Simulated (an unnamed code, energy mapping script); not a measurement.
# NaTiS2: exchange couplings from total energies

Wanted: the magnetic order of NaTiS2, its couplings and an estimate of its ordering temperature, by LDA.

Method: LDA; plane waves, collinear spin, no spin–orbit coupling, in the unnamed code.

## (1) The starting structure

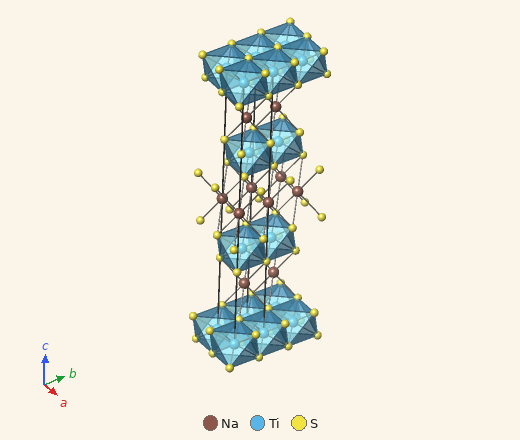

Start, viewed slightly off an axis; sodium brown, titanium blue, sulfur yellow. 1×2×1 cells are drawn. This picture shows the conventional cell, with its axes. Some periodic images of atoms are drawn too.

Structure file:

```cif
data_structure
_symmetry_space_group_name_H-M 'P 1'
_symmetry_Int_Tables_number 1
_cell_length_a 7.1464
_cell_length_b 7.1464
_cell_length_c 7.1464
_cell_angle_alpha 28.093
_cell_angle_beta 28.093
_cell_angle_gamma 28.093
_cell_volume 71.49
loop_
_atom_site_label
_atom_site_type_symbol
_atom_site_fract_x
_atom_site_fract_y
_atom_site_fract_z
_atom_site_occupancy
Na1 Na 0.50000 0.50000 0.50000 1
Ti2 Ti 0.00000 0.00000 0.00000 1
S3 S 0.27400 0.27400 0.27400 1
S4 S 0.72600 0.72600 0.72600 1
```

No correction acts on the open shell here, which makes this the cheap baseline.

## (2) Parallel start in cell A (8 atoms)

Each cell gets its own parallel run on the same mesh, so that most of the mesh error cancels in the differences.

The input, input.yaml:

```yaml
crystal:
  lattice:
    - [-3.469, 0.0, 0.0]
    - [0.0, 6.008484252, 0.0]
    - [1.7345, -1.001414042, -6.86]
  atoms:
    - { symbol: Na, position: [0.25, 0.75, 0.5] }
    - { symbol: Na, position: [0.75, 0.25, 0.5] }
    - { symbol: Ti, position: [0.0, 0.0, 0.0], spin: 1.0 }
    - { symbol: Ti, position: [0.5, 0.5, 0.0], spin: 1.0 }
    - { symbol: S, position: [0.589, 0.863, 0.178] }
    - { symbol: S, position: [0.089, 0.363, 0.178] }
    - { symbol: S, position: [0.911, 0.637, 0.822] }
    - { symbol: S, position: [0.411, 0.137, 0.822] }
magnetization:
  spin_polarized: true
kpoints:
  mp_grid: { grid: [8, 5, 8] }
hamiltonian:
  xc: lda
scf:
  occupations: { method: fermi_dirac, width: 0.05 }
output:
  eigenvalues: true
```

The run is started by

```
$ dft run input.yaml --threads 4 --pin off --max-ram 8192MiB --backend cpu --events-out ev --progress --plain --runs-dir out
```

Numbers of over 12 decimals in the logs are rounded to 6 here.

Output:

```text
Engine: dft, aarch64-unknown-linux-gnu
Pseudopotentials: kind: paw
Pseudopotential: Na, paw, valence charge 9, recommended cutoff 420 eV (normal), Na.paw
Pseudopotential: Ti, paw, valence charge 12, recommended cutoff 420 eV (normal), Ti.paw
Pseudopotential: S, paw, valence charge 6, recommended cutoff 420 eV (normal), S.paw
Functional definition: SPW92
  exchange = slater_x
  correlation = pw_c
Crystal: 8 atoms, lattice volume = 142.986 Å³
Basis set: ecut = 420 eV, 2811 PW (Γ)
Bands: 42, of which v1, the nominal top of the filled ones, is band 33 counted from 1 (32 counted from 0)
Symmetry: 8 space group operations
Space group: R-3m (ITA 166), of the structure as read, at distance tolerance 5.2e-5 Å
Magnetic group: BNS 166.97 (UNI 1327), of the structure as read, at distance tolerance 5.2e-5 Å
k-points: 93 of 320
Non-local potential: Na, projectors of the file, l = 0: 3, l = 1: 2, l = 2: 1
Non-local potential: Ti, projectors of the file, l = 0: 3, l = 1: 2, l = 2: 3, l = 3: 1
Non-local potential: S, projectors of the file, l = 0: 2, l = 1: 2, l = 2: 2
PAW form: soft (Blöchl's): semilocal exchange-correlation on the pseudo side does not see the compensation charge
PAW frozen core: Na, regenerated for the run's functional, and the local potential with it (the file was generated under x = pbe(κ = 0.804, μ = 0.219515), c = pbe(β = 0.066725))
PAW frozen core: Ti, regenerated for the run's functional, and the local potential with it (the file was generated under x = pbe(κ = 0.804, μ = 0.219515), c = pbe(β = 0.066725))
PAW frozen core: S, regenerated for the run's functional, and the local potential with it (the file was generated under x = pbe(κ = 0.804, μ = 0.219515), c = pbe(β = 0.066725))
PAW one-centre angular grid: Na, 110 points (default); XC on 64 Gauss nodes
PAW one-centre angular grid: Ti, 590 points (default); XC on 64 Gauss nodes
PAW one-centre angular grid: S, 110 points (default); XC on 64 Gauss nodes
Initial density: superposition of atomic densities (chi_scale 0.1, normalization cell, long waves kept (reshape's long-wave potential 0.30 eV rms))
Starting moments: Σ|m| = 2 μB on 2 of 8 sites
Initial wavefunctions: pseudopotential atomic-orbital guess
Functional: x = slater, c = lda
SCF iter   1: F=—  HF=-11324.352193 eV  |F-HF|=—  |Δ(HF+E_count)|=         —  Δρ=4.12e-2 (↑4.12e-2 ↓2.59e-2)  dr2=5.18e0  dr2_m=7.57e-1  M=0.167 μB ∫|m|=0.285 μB  β_m=0.30  ethr=3.10e-3  ⟨swp⟩=6.2  Hψ=32579  notcnv=0
Mixer restart at iter 1: flushing history
preconditioner: auto → Kerker (q_TF=auto, 2.398 Å⁻¹)  [metal: Δε(μ)=0.002 eV  Ē_g=8.180 eV  σ=0.050 eV  W_gap=0.01  n_scr=34 (ndim 8)  ℏωp=18.1 eV  f_vac=0.000  D(μ)=5.06/eV (n_scr^D=40)]
spin=Collinear: Kerker preconditioning applied to the charge; magnetization (m = ρ↑ − ρ↓) channel mixes plain (no charge-response kernel on spin).
SCF iter   2: F=—  HF=-11322.960795 eV  |F-HF|=—  |Δ(HF+E_count)|=    1.39e0  Δρ=2.59e-2 (↑2.59e-2 ↓1.98e-2)  dr2=2.44e0  dr2_m=3.64e-1  M=0.207 μB ∫|m|=0.281 μB  β_m=0.56  ethr=3.10e-3  ⟨swp⟩=2.1  Hψ=10692  notcnv=0  defer=168
SCF iter   3: F=—  HF=-11322.377349 eV  |F-HF|=—  |Δ(HF+E_count)|=   5.83e-1  Δρ=7.09e-3 (↑4.91e-3 ↓7.09e-3)  dr2=2.76e-1  dr2_m=1.47e-2  M=0.175 μB ∫|m|=0.195 μB  β_m=0.77  ethr=3.10e-3  ⟨swp⟩=2.6  Hψ=14019  notcnv=0  defer=166
SCF iter   4: F=—  HF=-11322.392280 eV  |F-HF|=—  |Δ(HF+E_count)|=   1.49e-2  Δρ=1.58e-3 (↑1.51e-3 ↓1.58e-3)  dr2=1.87e-2  dr2_m=1.42e-4  M=0.074 μB ∫|m|=0.080 μB  β_m=0.88  ethr=4.17e-4  ⟨swp⟩=3.0  Hψ=13045  notcnv=0  defer=103
SCF iter   5: F=—  HF=-11322.390330 eV  |F-HF|=—  |Δ(HF+E_count)|=   1.95e-3  Δρ=9.20e-4 (↑9.20e-4 ↓6.98e-4)  dr2=6.63e-3  dr2_m=3.68e-5  M=0.033 μB ∫|m|=0.035 μB  β_m=0.94  ethr=2.84e-5  ⟨swp⟩=2.8  Hψ=13192  notcnv=0  defer=42
SCF iter   6: F=—  HF=-11322.391165 eV  |F-HF|=—  |Δ(HF+E_count)|=   8.35e-4  Δρ=3.62e-4 (↑2.37e-4 ↓3.62e-4)  dr2=7.68e-4  dr2_m=2.42e-5  M=0.020 μB ∫|m|=0.021 μB  β_m=0.88  ethr=1.00e-5  ⟨swp⟩=2.1  Hψ=12316  notcnv=0  defer=42
SCF iter   7: F=—  HF=-11322.391133 eV  |F-HF|=—  |Δ(HF+E_count)|=   3.12e-5  Δρ=1.48e-4 (↑1.48e-4 ↓1.10e-4)  dr2=1.44e-4  dr2_m=8.69e-6  M=0.011 μB ∫|m|=0.011 μB  β_m=0.94  ethr=1.16e-6  ⟨swp⟩=2.0  Hψ=13676  notcnv=0  defer=40
SCF iter   8: F=—  HF=-11322.391106 eV  |F-HF|=—  |Δ(HF+E_count)|=   2.72e-5  Δρ=5.67e-5 (↑5.67e-5 ↓3.89e-5)  dr2=1.88e-5  dr2_m=6.40e-7  M=0.004 μB ∫|m|=0.004 μB  β_m=0.97  ethr=2.18e-7  ⟨swp⟩=2.0  Hψ=12045  notcnv=0  defer=40
SCF iter   9: F=—  HF=-11322.391107 eV  |F-HF|=—  |Δ(HF+E_count)|=   6.41e-7  Δρ=2.15e-5 (↑2.15e-5 ↓1.09e-5)  dr2=2.57e-6  dr2_m=2.21e-7  M=0.002 μB ∫|m|=0.002 μB  β_m=0.98  ethr=2.84e-8  ⟨swp⟩=2.6  Hψ=12557  notcnv=0  defer=40
SCF iter  10: F=—  HF=-11322.391107 eV  |F-HF|=—  |Δ(HF+E_count)|=   1.63e-7  Δρ=4.33e-6 (↑4.33e-6 ↓2.76e-6)  dr2=1.27e-7  dr2_m=3.02e-9  M=0.000 μB ∫|m|=0.000 μB  β_m=0.99  ethr=3.89e-9  ⟨swp⟩=2.0  Hψ=9971  notcnv=0  defer=40
SCF iter  11: F=—  HF=-11322.391107 eV  |F-HF|=—  |Δ(HF+E_count)|=   2.50e-8  Δρ=7.94e-7 (↑7.94e-7 ↓7.92e-7)  dr2=6.27e-9  dr2_m=5.30e-11  M=0.000 μB ∫|m|=0.000 μB  β_m=1.00  ethr=1.93e-10  ⟨swp⟩=2.0  Hψ=10401  notcnv=0  defer=40
SCF iter  12: F=-11322.391107 eV  HF=-11322.391107 eV  |F-HF|=1.04e-10  |Δ(HF+E_count)|=  1.69e-10  Δρ=2.48e-7 (↑2.39e-7 ↓2.48e-7)  dr2=4.02e-10  dr2_m=7.07e-13  M=0.000 μB ∫|m|=0.000 μB  ethr=9.50e-12  ⟨swp⟩=2.1  Hψ=19779  notcnv=0
SCF 1 converged in 12 iterations: F = -11322.391107 eV  dr2 = 4.02e-10
  greatest PAW one-centre occupation: 0.999 electrons in one spin orbital (limit 2), on the Na atom at site 1 (counted from 0), in its partial waves of l = 0
the search or the solves at the SCF's close seem to have found levels that the self-consistency loop had missed (the run counts 3). By its estimate they hold under 1e-12 electrons; where the run keeps them, the occupations were computed again with them
WARN: the starting moments were not kept: the SCF closed with an absolute magnetisation of 1.2e-5 μB, where they sum to 2 μB in size (2 sites). That is at most 0.1 of that sum. Measured as dr2_m measures the in/out step, that magnetisation stands 2.7e-11 eV from none, at or under the dr2_threshold of 1.0e-7 eV: it is no larger than a step whose dr2_m would equal this threshold. The system may hold no moment; this SCF [...]
SCF converged after 12 iterations
Magnetization: 0.0000 μB (33.0000 up, 33.0000 down)
Absolute magnetization: 0.0000 μB (∫|ρ↑−ρ↓|, with the PAW one-centre terms)
Spin contamination: 0.0000 ħ² per cell (⟨S²⟩ above its minimum at these occupations)
Per-site moments (μB) at R_I (Å): [(5.850972288814167e-8, 1.229959), (5.8509722984032437e-8, 1.229959), (3.864327125476857e-6, 0.967605), (3.864327125520262e-6, 0.967605), (5.1673974292833665e-8, 0.967605), (5.1673974160947895e-8, 0.967605), (5.1673974258228186e-8, 0.967605), (5.167397424100661e-8, 0.967605)]
Free energy (F): -11322.391107 eV
Harris-Foulkes:  -11322.391107 eV  (|F-HF|=1.04e-10)
Internal energy: -11322.340532 eV  (E = F + TS)
E sigma→0 (E₀):  -11322.365820 eV
Entropy (-TS):   -0.050574 eV (-6.322 meV/atom)
Fermi energy:    8.791115 eV
--- Per-component energies (eV) ---
  E_band       = -773.208037
  E_kinetic    = 1234.742807
  E_local      = -5422.257804  (includes V_loc(G=0)·N_el)
  E_nonlocal   = 373.322221
  E_hartree    = 2096.343535
  E_xc         = -663.978809
  E_vxc        = -705.617567  (∫ρ·V_xc dr)
  E_paw        = -4762.994626  (= ΣΔE_a)
  E_vpaw       = -446.085277  (= ΣTr[D̂ρ^β])
  E_aug_tail   = 0.000169  (compensation charges beyond the density's cutoff)
  E_ewald      = -4179.064496
  E_core_change = 1.546471  (= ΣΔE_core)
  E_smearing   = -0.050574  (= −TS)
  E_closure    = 0.000000  (closes the sum)
  Σ components = -11322.391107   (vs F -11322.391107, Δ=0.00e0)
--- Band table (eV; the first three rows and the last of 186) ---
  k-point 0 ↑: bands = [... 29 lower, 6.3449, 7.4733, 7.4739, 8.4927, 8.6316, 8.6360, 8.8313, 9.6986, ... 5 higher]
  k-point 1 ↑: bands = [... 29 lower, 6.1280, 7.4693, 7.4699, 8.4613, 8.6322, 8.6366, 9.0293, 9.6989, ... 5 higher]
  k-point 2 ↑: bands = [... 29 lower, 5.7598, 7.4596, 7.4603, 8.3826, 8.6334, 8.6378, 9.4243, 9.6994, ... 5 higher]
  k-point 92 ↓: bands = [... 29 lower, 5.5243, 5.6673, 5.6699, 8.4019, 8.4983, 9.6945, 9.7036, 9.8993, ... 5 higher]
```

It took 23 s on 4 threads of Arm Neoverse V2, shared host; peak memory 1 GiB; 89 s of CPU time.

The column dr2 measures how far the density is from self-consistency, as an energy; F and HF (Harris–Foulkes) agree once it is small.

No atom keeps a moment above 0.05 μB.

The run ends non-magnetic, not as typed: a moment turned or collapsed in the SCF or in the program's search for a lower state.

## (3) Order 2: parallel, cell B of 12 atoms

The parallel order again, as the reference for this cell.

The input, input.yaml:

```yaml
crystal:
  lattice:
    - [-3.469, 0.0, 0.0]
    - [0.0, -4.005656168, -6.86]
    - [1.7345, -5.00707021, 6.86]
  atoms:
    - { symbol: Na, position: [0.666666667, 0.833333333, 0.333333333] }
    - { symbol: Na, position: [0.0, 0.5, 0.0] }
    - { symbol: Na, position: [0.333333333, 0.166666667, 0.666666667] }
    - { symbol: Ti, position: [0.333333333, 0.666666667, 0.666666667], spin: 1.0 }
    - { symbol: Ti, position: [0.666666667, 0.333333333, 0.333333333], spin: 1.0 }
    - { symbol: Ti, position: [0.0, 0.0, 0.0], spin: 1.0 }
    - { symbol: S, position: [0.516, 0.21, 0.032] }
    - { symbol: S, position: [0.849333333, 0.876666667, 0.698666667] }
    - { symbol: S, position: [0.182666667, 0.543333333, 0.365333333] }
    - { symbol: S, position: [0.817333333, 0.456666667, 0.634666667] }
    - { symbol: S, position: [0.150666667, 0.123333333, 0.301333333] }
    - { symbol: S, position: [0.484, 0.79, 0.968] }
magnetization:
  spin_polarized: true
kpoints:
  mp_grid: { grid: [8, 4, 8] }
hamiltonian:
  xc: lda
scf:
  occupations: { method: fermi_dirac, width: 0.05 }
output:
  eigenvalues: true
```

Output:

```text
[...]
Crystal: 12 atoms, lattice volume = 214.479 Å³
Basis set: ecut = 420 eV, 4223 PW (Γ)
Bands: 63, of which v1, the nominal top of the filled ones, is band 50 counted from 1 (49 counted from 0)
Symmetry: 12 space group operations
[...]
k-points: 78 of 256
[...]
Starting moments: Σ|m| = 3 μB on 3 of 12 sites
[...]
SCF iter   1: F=—  HF=-16986.520684 eV  |F-HF|=—  |Δ(HF+E_count)|=         —  Δρ=4.11e-2 (↑4.11e-2 ↓2.59e-2)  dr2=7.76e0  dr2_m=1.13e0  M=0.273 μB ∫|m|=0.439 μB  β_m=0.30  ethr=3.10e-3  ⟨swp⟩=6.0  Hψ=39461  notcnv=0
[...]
SCF iter  13: F=-16983.582631 eV  HF=-16983.582631 eV  |F-HF|=1.38e-10  |Δ(HF+E_count)|=  3.64e-10  Δρ=1.26e-7 (↑1.26e-7 ↓1.24e-7)  dr2=3.80e-10  dr2_m=3.06e-12  M=0.000 μB ∫|m|=0.000 μB  ethr=5.50e-12  ⟨swp⟩=6.8  Hψ=35099  notcnv=0
SCF 1 converged in 13 iterations: F = -16983.582631 eV  dr2 = 3.80e-10
[...]
SCF converged after 13 iterations
Magnetization: 0.0000 μB (49.5000 up, 49.5000 down)
Absolute magnetization: 0.0000 μB (∫|ρ↑−ρ↓|, with the PAW one-centre terms)
[...]
Per-site moments (μB) at R_I (Å): [(1.1024767326199236e-7, 1.229959), (1.1024767325142736e-7, 1.229959), (1.1024767317818046e-7, 1.229959), (6.316032694356055e-6, 0.967605), (6.316032694339028e-6, 0.967605), (6.316032694449246e-6, 0.967605), (9.008456697652088e-8, 0.967605), (9.00845669317858e-8, 0.967605), (9.008456698230493e-8, 0.967605), (9.008456689606233e-8, 0.967605), (9.008456698843666e-8, 0.967605), (9.008456696977656e-8, 0.967605)]
Free energy (F): -16983.582631 eV
[...]
Internal energy: -16983.503226 eV  (E = F + TS)
E sigma→0 (E₀):  -16983.542929 eV
Entropy (-TS):   -0.079406 eV (-6.617 meV/atom)
Fermi energy:    8.791213 eV
[...]
--- Band table (eV; the first three rows and the last of 156) ---
  k-point 0 ↑: bands = [... 46 lower, 7.4748, 7.4754, 8.2786, 8.2786, 8.6340, 8.6385, 8.8320, 9.7471, ... 9 higher]
  k-point 1 ↑: bands = [... 46 lower, 7.2932, 7.3820, 8.2665, 8.3337, 8.6961, 8.7272, 8.8970, 9.7364, ... 9 higher]
  k-point 2 ↑: bands = [... 46 lower, 6.8612, 7.1662, 8.2683, 8.4425, 8.7578, 8.9399, 9.1001, 9.6848, ... 9 higher]
  k-point 77 ↓: bands = [... 46 lower, 5.5823, 5.9151, 8.6133, 8.6133, 9.0608, 9.4743, 9.7117, 9.7117, ... 9 higher]
```

It took 46 s on 4 threads; peak memory 1.6 GiB.

No atom keeps a moment above 0.05 μB.

The run ends non-magnetic, not as typed: a moment turned or collapsed in the SCF or in the program's search for a lower state.

[end of part 1 of 2]

[Logs and program files are shortened in this print: banners, set-up blocks, solver, clock and traceback lines can be left out without a mark of their own.]

[Logs are printed without paths, hosts, clocks, repeated set-up lines and the standing remarks that a program may print on its own settings, such as how far it seeks lower states.]

[Hosts, paths, dates, database ids (printed as entryN), source tags and the programs' standing remarks are cut or masked in the printed files.]

[Where a cell is said to come from a database of computed structures, the database is the Materials Project.]
